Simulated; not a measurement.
# The refractive index n and extinction coefficient k of CdS

Greenockite (CdS) in the hexagonal space group P6₃mc; a = 4.150 Å and c = 6.737 Å. The response was computed with LDA, from independent transitions between the bands, on a mesh of 9 × 9 × 4 k-points, with Gaussian lines of 0.17 eV full width. The curves follow from the dielectric function for the field along the optic axis.

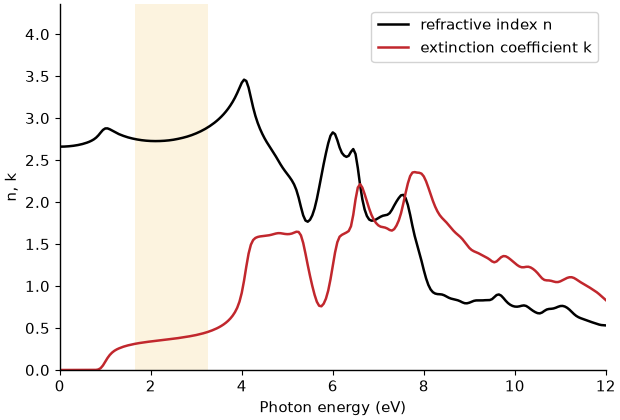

n is largest at 4.0 eV, with 3.46. Past its maximum n falls steeply while k is large: the anomalous dispersion of a strong absorption band. Visible light is shaded.

Weak waves in the curves can still stem from the k-mesh. The attraction between electron and hole is left out; it would move strength to lower energies. Local fields are left out too. Since LDA tends to underestimate gaps, a measured spectrum probably starts at higher energy, and what the run absorbs below the true gap is an error of the functional.

Run time: 2.1 min on 4 threads of Arm Neoverse N1, shared host (SCF and optical response, LDA, CdS, 4 atoms, k-mesh 6×6×4, cutoff 420 eV, dense mesh 9×9×4).
